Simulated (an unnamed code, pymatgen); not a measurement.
# The cell of C by eight functionals, against the measured one

C in the cubic space group Fd3̄m, a = 3.567 Å, as measured (doi:10.1107/S1600576723002819). The cell and the atoms were relaxed at zero pressure with eight functionals in the unnamed code.

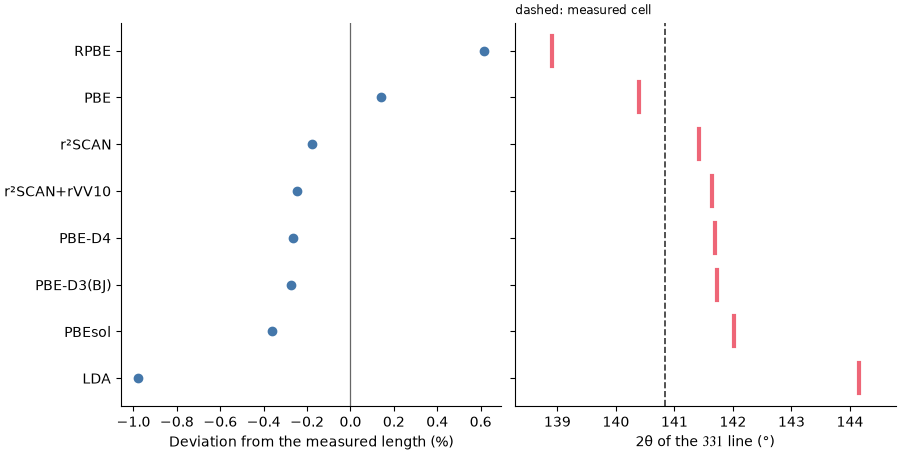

r²SCAN and PBE come closest to the measured volume (−0.5 % and +0.4 %); LDA gives the smallest cell (−2.9 %) and RPBE the largest (+1.9 %). LDA, PBEsol and PBE follow in their usual order: LDA binds most strongly, PBE least. The dispersion correction in PBE-D3(BJ) makes the cell's volume 1.2 % smaller than with PBE alone. In a powder pattern that matters: with Cu Kα radiation (1.5418 Å) the (331) line stands at 140.84° for the measured cell and between 138.91° and 144.15° for the computed ones, a smaller cell giving the larger angle. The computed cells leave out thermal expansion and zero-point motion, which usually make a real cell slightly larger; it was measured at 293 K.

| functional | a (Å) | volume (%) |
| --- | --- | --- |
| measured | 3.567 |  |
| LDA | 3.532 | −2.9 |
| PBEsol | 3.554 | −1.1 |
| PBE-D3(BJ) | 3.557 | −0.8 |
| PBE-D4 | 3.557 | −0.8 |
| r²SCAN+rVV10 | 3.558 | −0.7 |
| r²SCAN | 3.560 | −0.5 |
| PBE | 3.572 | +0.4 |
| RPBE | 3.589 | +1.9 |

Measured cost of the runs behind these results (C), all on 4 threads of Arm Neoverse V2, shared host:

| program | run | level | atoms | k-mesh | cutoff | wall time |
| --- | --- | --- | --- | --- | --- | --- |
| pymatgen | X-ray powder pattern | – | – | – | – | 1.7 s |
| unnamed code | cell relaxation | PBE | 2 | 16×16×16 | 420 eV | 1.6 s |
| unnamed code | cell relaxation | LDA | 2 | 16×16×16 | 420 eV | 1.7 s |
| unnamed code | cell relaxation | PBEsol | 2 | 16×16×16 | 420 eV | 1.8 s |
| unnamed code | cell relaxation | PBE-D3(BJ) | 2 | 16×16×16 | 420 eV | 1.5 s |
| unnamed code | cell relaxation | PBE-D4 | 2 | 16×16×16 | 420 eV | 3.5 s |
| unnamed code | cell relaxation | RPBE | 2 | 16×16×16 | 420 eV | 1.7 s |
| unnamed code | cell relaxation | r2SCAN | 2 | 16×16×16 | 500 eV | 1.5 s |
| unnamed code | cell relaxation | r2SCAN+rVV10 | 2 | 16×16×16 | 500 eV | 2.2 s |
